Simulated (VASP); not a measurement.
# Se: electron bands

Selenium (Se) (space group P3₁21, No. 152), a = 4.366 Å and c = 4.954 Å. The plot shows bands computed with LDA in VASP (a plane-wave cutoff of 350 eV and 6 × 6 × 4 k-points). Dots are the computed points. Zero is the top of the valence band.

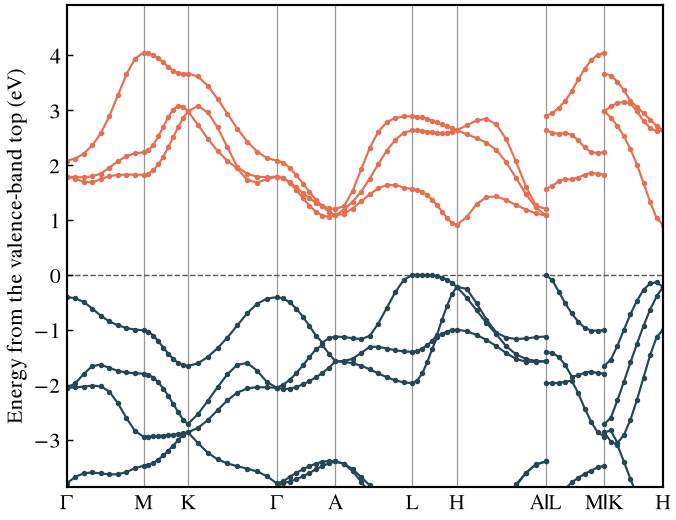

Along this path the valence-band top lies at L and the conduction-band bottom at H. That makes an indirect gap of 0.91 eV. Vertical transitions start at 1.09 eV, between H and L (about 11 % of the way from H). LDA as a rule gives too small a gap, so the measured one is probably larger. Spin–orbit coupling isn't included.

```
point  highest filled (eV)  lowest empty (eV)  difference (eV)
    Γ                −0.40               1.79             2.19
    M                −1.01               1.83             2.83
    K                −1.66               2.98             4.64
    A                −1.12               1.08             2.21
    L                 0.00               1.56             1.56
    H                −0.22               0.91             1.13
```

Cost of the run (VASP, SCF and bands, LDA, Se, 3 atoms, k-mesh 6×6×4, cutoff 350 eV): 6 s of wall time on 4 MPI ranks of AMD EPYC 9R45 (Zen 5), shared host.
